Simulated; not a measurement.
## Geometry relaxation of HfRh₃ (part 1 of 2)

- system: HfRh₃ (Pm-3m, 4 atoms in the cell)
- method: DFT LDA, scalar-relativistic, plane waves, PAW, no spin polarisation

The structure derives from an entry of the Crystallography Open Database.

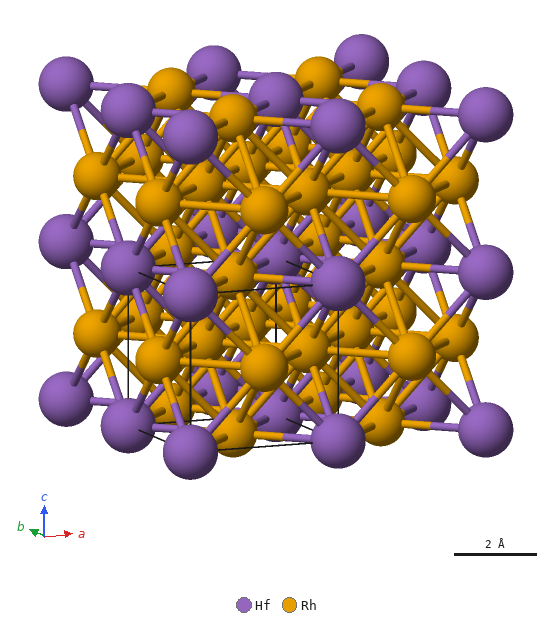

Figure 1. The starting structure (ball-and-stick view of the cell of the calculation, repeated 2 × 2 × 2, seen slightly off an axis). An atom can appear more than once, as a periodic image. Near neighbours in the periodic cell (some may lie outside the picture): Hf has 12 Rh at 2.77 Å; Rh has 4 Hf at 2.77 Å and 8 Rh at 2.77 Å.

## Input file
```yaml
crystal:
  lattice:
    - [3.911, 0.0, 0.0]
    - [0.0, 3.911, 0.0]
    - [0.0, 0.0, 3.911]
  atoms:
    - { symbol: Hf, position: [0.0, 0.0, 0.0] }
    - { symbol: Rh, position: [0.0, 0.5, 0.5] }
    - { symbol: Rh, position: [0.5, 0.0, 0.5] }
    - { symbol: Rh, position: [0.5, 0.5, 0.0] }
basis:
  ecutwfc: 420
kpoints:
  mp_grid: { grid: [6, 6, 6] }
hamiltonian:
  xc: lda
scf:
  occupations: { method: gaussian, width: 0.1 }
output:
  forces: true
  stress: true
  eigenvalues: true
relax:
  adjacent_minimum: "off"
  f_tol: 0.05
  max_steps: 80
  cell: { stress_tol: 0.5 }
```

Machine: 1 thread of AMD EPYC (Zen 5), 16 GiB of memory available, shared host.

Run as:
```bash
dft run input.yaml --threads 1 --pin off --max-ram 3072MiB --backend cpu --events-out ev --progress --plain --runs-dir out
```

## Output
```
Engine: dft, x86_64-unknown-linux-gnu
Pseudopotentials: kind: paw
Pseudopotential: Hf, paw, valence charge 26, recommended cutoff 420 eV (normal), Hf.paw
Pseudopotential: Rh, paw, valence charge 17, recommended cutoff 420 eV (normal), Rh.paw
Functional definition: SPW92
  exchange = slater_x
  correlation = pw_c
Crystal: 4 atoms, lattice volume = 59.822 Å³
Basis set: ecut = 420 eV, 1189 PW (Γ)
Bands: 47, of which v1, the nominal top of the filled ones, is band 39 counted from 1 (38 counted from 0)
Symmetry: 48 space group operations
Space group: Pm-3m (ITA 221), of the structure as read, at distance tolerance 3.9e-5 Å
k-points: 20 of 216
Non-local potential: Hf, projectors of the file, l = 0: 3, l = 1: 2, l = 2: 2, l = 3: 3
Non-local potential: Rh, projectors of the file, l = 0: 3, l = 1: 2, l = 2: 2, l = 3: 1
PAW form: soft (Blöchl's): semilocal exchange-correlation on the pseudo side does not see the compensation charge
PAW frozen core: Hf, regenerated for the run's functional, and the local potential with it (the file was generated under x = pbe(κ = 0.804, μ = 0.2195149727645171), c = pbe(β = 0.06672455060314922))
PAW frozen core: Rh, regenerated for the run's functional, and the local potential with it (the file was generated under x = pbe(κ = 0.804, μ = 0.2195149727645171), c = pbe(β = 0.06672455060314922))
PAW one-centre angular grid: Hf, 590 points (default); XC on 64 Gauss nodes
PAW one-centre angular grid: Rh, 590 points (default); XC on 64 Gauss nodes
Initial density: superposition of atomic densities (neutral atoms: chi_scale 0, normalization atom), corrected by the library's trained network
Initial wavefunctions: pseudopotential atomic-orbital guess
Functional: x = slater, c = lda
SCF iter   1: F=—  HF=-34315.764157 eV  |F-HF|=—  |Δ(HF+E_count)|=         —  Δρ=1.71e-2  dr2=2.37e-1  ethr=1.77e-3  ⟨swp⟩=5.5  Hψ=2908  notcnv=0  defer=1
preconditioner: auto → Kerker (q_TF=auto, 2.846 Å⁻¹)  [metal: Δε(μ)=0.045 eV  Ē_g=12.185 eV  σ=0.100 eV  W_gap=0.24  n_scr=26 (ndim 8)  ℏωp=34.3 eV  f_vac=0.000  D(μ)=3.83/eV (n_scr^D=32)]
SCF iter   2: F=—  HF=-34315.740340 eV  |F-HF|=—  |Δ(HF+E_count)|=   2.38e-2  Δρ=8.24e-3  dr2=5.86e-2  ethr=3.08e-4  ⟨swp⟩=1.1  Hψ=1102  notcnv=0  defer=4
SCF iter   3: F=—  HF=-34315.732131 eV  |F-HF|=—  |Δ(HF+E_count)|=   8.21e-3  Δρ=1.77e-3  dr2=3.56e-3  ethr=7.61e-5  ⟨swp⟩=2.0  Hψ=1170  notcnv=0  defer=4
SCF iter   4: F=—  HF=-34315.730978 eV  |F-HF|=—  |Δ(HF+E_count)|=   1.15e-3  Δρ=9.84e-4  dr2=7.58e-4  ethr=4.62e-6  ⟨swp⟩=2.0  Hψ=1483  notcnv=0  defer=4
SCF iter   5: F=—  HF=-34315.730687 eV  |F-HF|=—  |Δ(HF+E_count)|=   2.91e-4  Δρ=3.62e-4  dr2=7.89e-5  ethr=9.85e-7  ⟨swp⟩=2.0  Hψ=1300  notcnv=0  defer=4
SCF iter   6: F=—  HF=-34315.730682 eV  |F-HF|=—  |Δ(HF+E_count)|=   5.33e-6  Δρ=6.29e-5  dr2=1.29e-6  ethr=1.02e-7  ⟨swp⟩=2.0  Hψ=1324  notcnv=0  defer=4
SCF iter   7: F=-34315.730679 eV  HF=-34315.730679 eV  |F-HF|=6.36e-8  |Δ(HF+E_count)|=   2.98e-6  Δρ=9.85e-6  dr2=7.14e-8  ethr=1.30e-10  ⟨swp⟩=7.5  Hψ=4629  notcnv=0
SCF 1 converged in 7 iterations: F = -34315.730679 eV  dr2 = 7.14e-8
  greatest PAW one-centre occupation: 1.000 electrons in one spin orbital (limit 2), on the Rh atom at site 2 (counted from 0), in its partial waves of l = 0
relax step   1: F+E_penalty+E_count = -34315.73067888 eV  Δ(F+E_penalty+E_count) = +0.000e0 eV  max|allowed force component| = 4.805e-29 eV/Å  Δτ_max = 0.0000 Å  P = -8.754 GPa  Ω = 59.822 Å³  (7 SCF iters, dr2 threshold 1.00e-7 eV, accepted)
Crystal: 4 atoms, lattice volume = 54.615 Å³
Basis set: ecut = 420 eV, 1045 PW (Γ)
Initial density: handed on by an earlier stage of this run
Initial wavefunctions: those handed on with the density
iter 1 solved again at ethr=1.32e-3 eV; its pass at ethr=3.10e-3 eV (dr2=1.02e0 eV) is discarded
SCF iter   1: F=—  HF=-34315.802945 eV  |F-HF|=—  |Δ(HF+E_count)|=         —  Δρ=3.08e-2  dr2=1.02e0  ethr=1.32e-3  ⟨swp⟩=1.1  Hψ=3933  notcnv=0
preconditioner: auto → Kerker (q_TF=auto, 2.889 Å⁻¹)  [metal: Δε(μ)=0.051 eV  Ē_g=12.741 eV  σ=0.100 eV  W_gap=0.27  n_scr=26 (ndim 8)  ℏωp=35.9 eV  f_vac=0.000  D(μ)=2.82/eV (n_scr^D=26)]
SCF iter   2: F=—  HF=-34315.696198 eV  |F-HF|=—  |Δ(HF+E_count)|=   1.07e-1  Δρ=1.58e-2  dr2=3.13e-1  ethr=1.32e-3  ⟨swp⟩=2.0  Hψ=1097  notcnv=0
SCF iter   3: F=—  HF=-34315.648576 eV  |F-HF|=—  |Δ(HF+E_count)|=   4.76e-2  Δρ=3.74e-3  dr2=1.65e-2  ethr=4.06e-4  ⟨swp⟩=2.0  Hψ=1107  notcnv=0
SCF iter   4: F=—  HF=-34315.644752 eV  |F-HF|=—  |Δ(HF+E_count)|=   3.82e-3  Δρ=2.11e-3  dr2=2.13e-3  ethr=2.14e-5  ⟨swp⟩=2.1  Hψ=1604  notcnv=0  defer=1
SCF iter   5: F=—  HF=-34315.642838 eV  |F-HF|=—  |Δ(HF+E_count)|=   1.91e-3  Δρ=7.88e-4  dr2=2.90e-4  ethr=2.77e-6  ⟨swp⟩=2.1  Hψ=1407  notcnv=0  defer=1
SCF iter   6: F=—  HF=-34315.642806 eV  |F-HF|=—  |Δ(HF+E_count)|=   3.19e-5  Δρ=1.54e-4  dr2=8.05e-6  ethr=3.76e-7  ⟨swp⟩=2.0  Hψ=1567  notcnv=0  defer=1
SCF iter   7: F=—  HF=-34315.642804 eV  |F-HF|=—  |Δ(HF+E_count)|=   2.02e-6  Δρ=2.79e-5  dr2=2.84e-7  ethr=5.19e-10  ⟨swp⟩=6.3  Hψ=4629  notcnv=0
SCF iter   8: F=-34315.642804 eV  HF=-34315.642804 eV  |F-HF|=8.75e-8  |Δ(HF+E_count)|=   3.86e-8  Δρ=8.86e-6  dr2=5.16e-8  ethr=3.68e-10  ⟨swp⟩=4.2  Hψ=2946  notcnv=0
SCF 2 converged in 8 iterations: F = -34315.642804 eV  dr2 = 5.16e-8
  greatest PAW one-centre occupation: 1.000 electrons in one spin orbital (limit 2), on the Rh atom at site 3 (counted from 0), in its partial waves of l = 0
relax step   2: F+E_penalty+E_count = -34315.64280410 eV  Δ(F+E_penalty+E_count) = +8.787e-2 eV  max|allowed force component| = 1.814e-29 eV/Å  Δτ_max = 0.0000 Å  P = +16.474 GPa  Ω = 54.615 Å³  energy of the carried Pulay correction = +2.827e-3 eV  (8 SCF iters, dr2 threshold 4.00e-7 eV, rejected (line search))
Crystal: 4 atoms, lattice volume = 57.907 Å³
Basis set: ecut = 420 eV, 1141 PW (Γ)
iter 1 solved again at ethr=5.45e-4 eV; its pass at ethr=3.10e-3 eV (dr2=4.20e-1 eV) is discarded
SCF iter   1: F=—  HF=-34315.861645 eV  |F-HF|=—  |Δ(HF+E_count)|=         —  Δρ=1.90e-2  dr2=4.20e-1  ethr=5.45e-4  ⟨swp⟩=1.2  Hψ=3837  notcnv=0
preconditioner: auto → Resta (q_TF=auto, 2.861 Å⁻¹)  ε∞=9.1  [insulator: Δε(μ)=0.123 eV  Ē_g=12.262 eV  σ=0.100 eV  W_gap=0.59  n_scr=26 (ndim 8)  ℏωp=34.8 eV  f_vac=0.000  D(μ)=3.15/eV (n_scr^D=26)  ε∞_Penn≈9.1]
SCF iter   2: F=—  HF=-34315.811909 eV  |F-HF|=—  |Δ(HF+E_count)|=   4.97e-2  Δρ=9.10e-3  dr2=1.13e-1  ethr=5.45e-4  ⟨swp⟩=2.0  Hψ=992  notcnv=0
preconditioner: auto → Kerker (q_TF=auto, 2.861 Å⁻¹)  [metal: Δε(μ)=0.055 eV  Ē_g=12.289 eV  σ=0.100 eV  W_gap=0.30  n_scr=26 (ndim 8)  ℏωp=34.8 eV  f_vac=0.000  D(μ)=3.26/eV (n_scr^D=26)]
SCF iter   3: F=—  HF=-34315.793119 eV  |F-HF|=—  |Δ(HF+E_count)|=   1.88e-2  Δρ=2.18e-3  dr2=5.34e-3  ethr=1.47e-4  ⟨swp⟩=1.2  Hψ=944  notcnv=0
SCF iter   4: F=—  HF=-34315.791768 eV  |F-HF|=—  |Δ(HF+E_count)|=   1.35e-3  Δρ=1.25e-3  dr2=6.38e-4  ethr=6.93e-6  ⟨swp⟩=2.1  Hψ=1605  notcnv=0
SCF iter   5: F=—  HF=-34315.791063 eV  |F-HF|=—  |Δ(HF+E_count)|=   7.06e-4  Δρ=4.78e-4  dr2=1.10e-4  ethr=8.28e-7  ⟨swp⟩=2.6  Hψ=1539  notcnv=0
SCF iter   6: F=—  HF=-34315.791068 eV  |F-HF|=—  |Δ(HF+E_count)|=   5.19e-6  Δρ=9.46e-5  dr2=3.73e-6  ethr=1.43e-7  ⟨swp⟩=2.1  Hψ=1435  notcnv=0
SCF iter   7: F=—  HF=-34315.791060 eV  |F-HF|=—  |Δ(HF+E_count)|=   7.68e-6  Δρ=1.83e-5  dr2=1.05e-7  ethr=4.85e-9  ⟨swp⟩=2.6  Hψ=1530  notcnv=0
SCF iter   8: F=—  HF=-34315.791060 eV  |F-HF|=—  |Δ(HF+E_count)|=   7.06e-8  Δρ=5.08e-6  dr2=9.34e-9  ethr=1.37e-10  ⟨swp⟩=2.0  Hψ=1432  notcnv=0
SCF iter   9: F=-34315.791060 eV  HF=-34315.791060 eV  |F-HF|=7.42e-10  |Δ(HF+E_count)|=   8.73e-9  Δρ=1.65e-6  dr2=9.63e-10  ethr=5.19e-12  ⟨swp⟩=4.7  Hψ=3265  notcnv=0
SCF 3 converged in 9 iterations: F = -34315.791060 eV  dr2 = 9.63e-10
  greatest PAW one-centre occupation: 1.000 electrons in one spin orbital (limit 2), on the Rh atom at site 1 (counted from 0), in its partial waves of l = 0
relax step   3: F+E_penalty+E_count = -34315.79106016 eV  Δ(F+E_penalty+E_count) = -6.038e-2 eV  max|allowed force component| = 8.415e-30 eV/Å  Δτ_max = 0.0000 Å  P = -0.931 GPa  Ω = 57.907 Å³  energy of the carried Pulay correction = +1.011e-3 eV  (9 SCF iters, accepted)
Crystal: 4 atoms, lattice volume = 57.687 Å³
iter 1 solved again at ethr=2.62e-6 eV; its pass at ethr=3.10e-3 eV (dr2=2.02e-3 eV) is discarded
SCF iter   1: F=—  HF=-34315.792086 eV  |F-HF|=—  |Δ(HF+E_count)|=         —  Δρ=1.33e-3  dr2=2.04e-3  ethr=2.62e-6  ⟨swp⟩=1.2  Hψ=2841  notcnv=0
preconditioner: auto → Kerker (q_TF=auto, 2.863 Å⁻¹)  [metal: Δε(μ)=0.005 eV  Ē_g=12.335 eV  σ=0.100 eV  W_gap=0.03  n_scr=26 (ndim 8)  ℏωp=34.9 eV  f_vac=0.000  D(μ)=3.84/eV (n_scr^D=32)]
SCF iter   2: F=—  HF=-34315.791892 eV  |F-HF|=—  |Δ(HF+E_count)|=   1.94e-4  Δρ=6.78e-4  dr2=6.11e-4  ethr=2.62e-6  ⟨swp⟩=1.0  Hψ=940  notcnv=0
SCF iter   3: F=—  HF=-34315.791819 eV  |F-HF|=—  |Δ(HF+E_count)|=   7.32e-5  Δρ=2.22e-4  dr2=5.97e-5  ethr=7.93e-7  ⟨swp⟩=2.0  Hψ=1082  notcnv=0
SCF iter   4: F=—  HF=-34315.791779 eV  |F-HF|=—  |Δ(HF+E_count)|=   4.01e-5  Δρ=1.17e-4  dr2=1.32e-5  ethr=7.75e-8  ⟨swp⟩=2.0  Hψ=1421  notcnv=0
iter 5 did not close the SCF: its close was put off for the readings that it lacked (scf_convergence_deferred on its scf_iter line)
SCF iter   5: F=-34315.791775 eV  HF=-34315.791776 eV  |F-HF|=2.31e-7  |Δ(HF+E_count)|=   3.38e-6  Δρ=3.75e-5  dr2=3.80e-7  ethr=1.71e-8  ⟨swp⟩=2.0  Hψ=1631  notcnv=0
SCF iter   6: F=-34315.791775 eV  HF=-34315.791776 eV  |F-HF|=3.23e-7  |Δ(HF+E_count)|=   4.71e-8  Δρ=9.63e-6  dr2=3.84e-8  ethr=4.94e-10  ⟨swp⟩=2.8  Hψ=3686  notcnv=0
SCF 4 converged in 6 iterations: F = -34315.791775 eV  dr2 = 3.84e-8
relax step   4: F+E_penalty+E_count = -34315.79177539 eV  Δ(F+E_penalty+E_count) = -7.152e-4 eV  max|allowed force component| = 7.678e-29 eV/Å  Δτ_max = 0.0000 Å  P = +0.065 GPa  Ω = 57.687 Å³  energy of the carried Pulay correction = +1.129e-3 eV  (6 SCF iters, dr2 threshold 4.00e-7 eV, accepted)
Initial wavefunctions: pseudopotential atomic-orbital guess (no wavefunctions were taken with the density)
iter 1 solved again at ethr=4.61e-8 eV; its pass at ethr=3.10e-3 eV (dr2=3.55e-5 eV) is discarded
SCF iter   1: F=—  HF=-34315.790726 eV  |F-HF|=—  |Δ(HF+E_count)|=         —  Δρ=6.66e-5  dr2=2.69e-7  ethr=4.61e-8  ⟨swp⟩=3.1  Hψ=5476  notcnv=0
preconditioner: auto → Kerker (q_TF=auto, 2.863 Å⁻¹)  [metal: Δε(μ)=0.015 eV  Ē_g=12.332 eV  σ=0.100 eV  W_gap=0.08  n_scr=26 (ndim 8)  ℏωp=34.9 eV  f_vac=0.000  D(μ)=3.78/eV (n_scr^D=32)]
SCF iter   2: F=—  HF=-34315.790730 eV  |F-HF|=—  |Δ(HF+E_count)|=   4.32e-6  Δρ=3.72e-5  dr2=1.99e-7  ethr=3.49e-10  ⟨swp⟩=3.0  Hψ=1805  notcnv=0
SCF iter   3: F=—  HF=-34315.790730 eV  |F-HF|=—  |Δ(HF+E_count)|=   4.76e-8  Δρ=2.24e-5  dr2=5.00e-8  ethr=2.58e-10  ⟨swp⟩=2.0  Hψ=1353  notcnv=0
iter 4 did not close the SCF: its close was put off for the readings that it lacked (scf_convergence_deferred on its scf_iter line)
SCF iter   4: F=-34315.790730 eV  HF=-34315.790730 eV  |F-HF|=2.33e-10  |Δ(HF+E_count)|=   5.92e-9  Δρ=1.35e-6  dr2=4.18e-10  ethr=6.49e-11  ⟨swp⟩=2.0  Hψ=1402  notcnv=0
iter 5 did not close the SCF: its close was put off for the readings that it lacked (scf_convergence_deferred on its scf_iter line)
SCF iter   5: F=-34315.790730 eV  HF=-34315.790730 eV  |F-HF|=6.55e-11  |Δ(HF+E_count)|=  2.11e-10  Δρ=3.36e-7  dr2=4.77e-11  ethr=1.00e-12  ⟨swp⟩=2.0  Hψ=1585  notcnv=0
SCF iter   6: F=-34315.790730 eV  HF=-34315.790730 eV  |F-HF|=7.28e-12  |Δ(HF+E_count)|=  2.18e-11  Δρ=7.40e-8  dr2=5.78e-12  ethr=1.00e-12  ⟨swp⟩=2.7  Hψ=2506  notcnv=0
SCF 5 converged in 6 iterations: F = -34315.790730 eV  dr2 = 5.78e-12
relax step   5: F+E_penalty+E_count = -34315.79073010 eV  Δ(F+E_penalty+E_count) = +1.045e-3 eV  max|allowed force component| = 8.940e-29 eV/Å  Δτ_max = 0.0000 Å  P = +0.056 GPa  Ω = 57.687 Å³  stress off target by 5.57e-2 GPa  SCF on the basis re-selected at this cell (its energy is not comparable with the rows above)  (6 SCF iters)
```

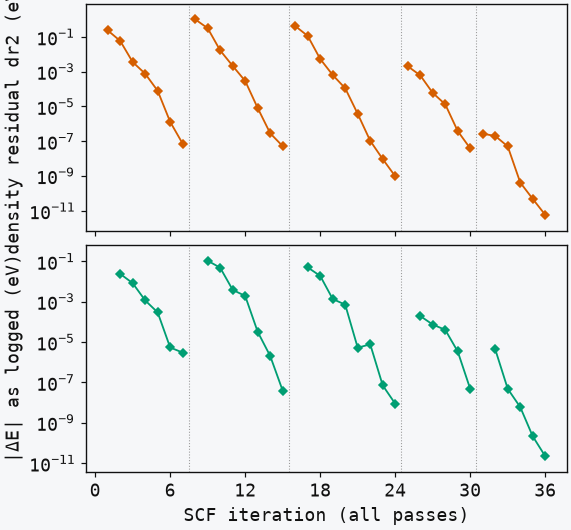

Figure 2. Convergence of the self-consistent field: density residual dr2 and size of the energy change against the SCF iteration. The dotted lines part the SCF passes of the relaxation: geometry steps, rejected trials and re-solves on a re-selected basis. The 5 passes take 6 to 9 iterations each, 36 in all.
